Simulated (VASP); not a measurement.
# ZrS₂ and ZrSe₂: how the bands change down the column

ZrS₂ and ZrSe₂ in one structure type (P3̄m1), both from an r²SCAN calculation with spin–orbit coupling by VASP. They differ in one element alone, S and Se, which stand in one column of the periodic table. Each panel has its zero at its own valence-band top.

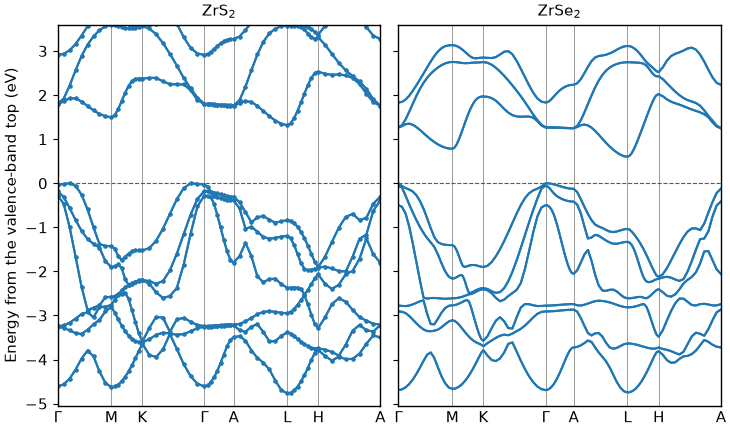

```
compound  a (Å)  gap on the path (eV)      kind                                     valence top  conduction bottom
    ZrS₂   3.66                  1.32  indirect  between Γ and M (about 22 % of the way from Γ)                  L
   ZrSe₂   3.81                  0.60  indirect                                               Γ                  L
```

From ZrS₂ to ZrSe₂ the gap falls, from 1.32 to 0.60 eV. Both gaps are indirect on this path. Spin–orbit coupling is included.

Run times and hardware (VASP, SCF and bands, r2SCAN, spin-orbit, 3 atoms), on shared hosts:

| formula | k-mesh | cutoff | hardware | wall time |
| --- | --- | --- | --- | --- |
| ZrS2 | 6×6×4 | 350 eV | 4 MPI ranks of Intel Xeon 6975P-C (Granite Rapids) | 98 s |
| ZrSe2 | 7×7×4 | 400 eV | 2 MPI ranks of AMD EPYC 7R43 (Zen 3) | 26 min |
